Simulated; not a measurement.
Run report: C₂H₄AlB, single-point calculation

- system: C₂H₄AlB
- method: RKS PBE-D4/def2-TZVPP

The geometry comes from this level: PBE0-D4/def2-TZVP.

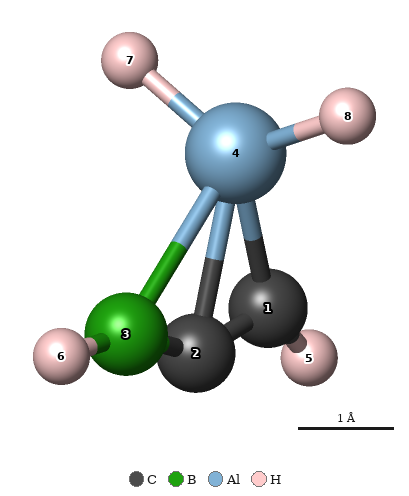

**Figure 1.** The structure as given in the input (ball-and-stick view, seen at a tilt; atoms are numbered from 1 in the order of the input). Sticks mark near contacts. Bond lengths as drawn: Al–B 2.44 Å, Al–C 2.01 to 2.15 Å, Al–H 1.58 Å, B–C 1.39 Å, B–H 1.17 Å, C–C 1.31 Å and C–H 1.08 Å.

### The input
```yaml
crystal:
  periodic: [false, false, false]
  atoms:
    - {symbol: C, position_ang: [-0.785082, 0.371574, -1.111839]}
    - {symbol: C, position_ang: [0.297840, 0.849580, -0.557295]}
    - {symbol: B, position_ang: [1.274337, 0.783741, 0.434023]}
    - {symbol: Al, position_ang: [-0.488043, -0.897230, 0.423824]}
    - {symbol: H, position_ang: [-1.320987, 0.735861, -1.980058]}
    - {symbol: H, position_ang: [2.225511, 1.060353, 1.062966]}
    - {symbol: H, position_ang: [0.187691, -2.274836, 0.031545]}
    - {symbol: H, position_ang: [-1.391267, -0.629045, 1.696833]}
basis:
  gaussian: {orbitals: def2-TZVPP}
hamiltonian: {xc: pbe, dispersion: d4}
```

Hardware: 2 threads of Arm Neoverse V2, 23 GiB of memory available, shared host.

Run as:
```bash
dft run in.yaml --threads 2 --pin off --events-out ev --progress --plain --max-ram 4352MiB
```

### Output
```
Functional definition: PBE
  name "PBE"
  cite "Perdew, Burke & Ernzerhof, Phys. Rev. Lett. 77, 3865 (1996) doi:10.1103/PhysRevLett.77.3865"
  parent pbe
  parameter kappa = 0.804
  parameter beta = 0.06672455060314922
  exchange = pbe_x(kappa = kappa, mu = beta*pi^2/3)
  correlation = pbe_c(beta = beta)
1034 factors; their error is unknown
mean field evaluation 1: about -9392.6697 eV, gradient 6.2e1 eV
mean field evaluation 2: about -9349.9404 eV, gradient 1.2e2 eV
mean field evaluation 4: about -9400.6179 eV, gradient 2.7e1 eV
mean field evaluation 8: about -9402.7444 eV, gradient 5.5e-2 eV
mean field evaluation 16: about -9402.7304 eV, gradient 3.8e-5 eV
mean field -9402.73042002 eV, -345.5439695360 hartree, gradient 3.8e-5 eV, S^2 0.000000; 0 other end points of the search recorded, 0 dependent functions left out
reference -9402.73046785 eV, -345.5439712938 hartree; 17, 17 occupied and 174, 174 virtual orbitals, 1034 factors
Total energy: -9402.88753580 eV, -345.5497434345 hartree
```

### Key numbers

```tsv
quantity	value
outcome	converged
total energy	−9402.8875 eV
mean-field energy	−9402.7305 eV
dispersion energy	−0.1571 eV
SCF solution under orbital rotations	stable
wall time	2 s (CPU time 3.7 s)
peak memory	0.19 GiB
```
